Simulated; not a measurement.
# Phonon branches of cubic BN

BN in the cubic space group F4̄3m, with a = 3.607 Å. The plot shows phonons computed with PBE+D3(BJ) from force constants that density-functional perturbation theory gave on 4 × 4 × 4 wavevectors, at the computed lattice constants.

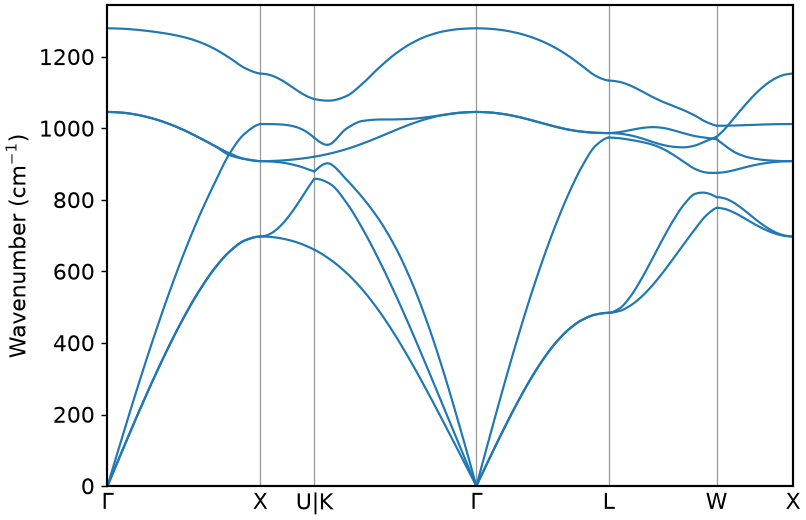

Six branches are drawn, three for each of the two atoms of the primitive cell. The top of the dispersion is 1280 cm⁻¹, reached at Γ. Along Γ–X, for example, the two lowest branches coincide: they are the transverse acoustic pair, which reaches 698 cm⁻¹ at X. The slopes of the acoustic branches next to Γ give speeds of sound towards X of 11.0 km/s for the two transverse waves and 15.3 km/s for the longitudinal one. The LO–TO splitting is included. It puts the highest mode at Γ, approached from X, at 1280 cm⁻¹; without it all modes there would lie at 1046 cm⁻¹ or below.

Measured cost: 85 s on 4 threads of Intel Xeon 6975P-C (Granite Rapids), shared host (DFPT phonons and Raman tensors, PBE+D3(BJ), BN, 2 atoms, k-mesh 12×12×12, cutoff 420 eV, q-mesh 4×4×4).
